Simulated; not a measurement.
# Hg₃Te₂Br₂: crystal structure

Hg₃Te₂Br₂ (space group I2₁3, No. 199), with a = 9.726 Å. The picture shows the structure after relaxing cell and atoms with r²SCAN.

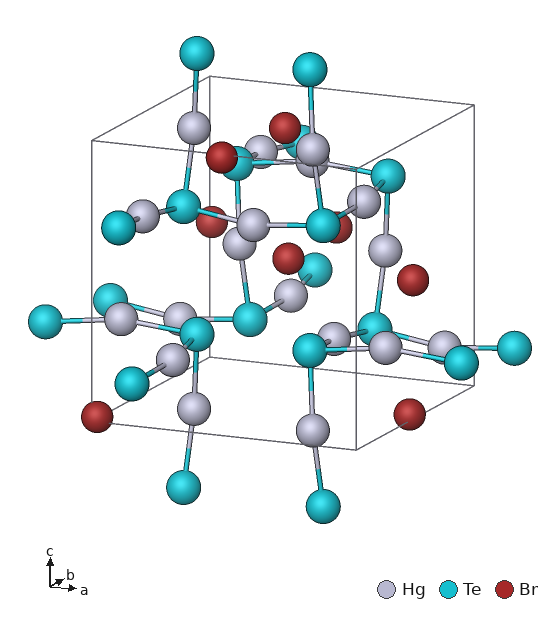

Thin lines mark the conventional cell. Atoms beyond the cell are drawn where they complete the neighbours of those inside.

## Exercises

1. How many Te atoms surround each Hg, and how far away?
2. And seen from Te: to which atoms is it bound?

## Answers

1. Two Te, 2.70 Å away.
2. To three Hg.

The run (cell relaxation, r2SCAN, Hg3Te2Br2, 14 atoms, k-mesh 4×4×4, cutoff 500 eV) took 3.3 min on 8 threads of Arm Neoverse N1, shared host.
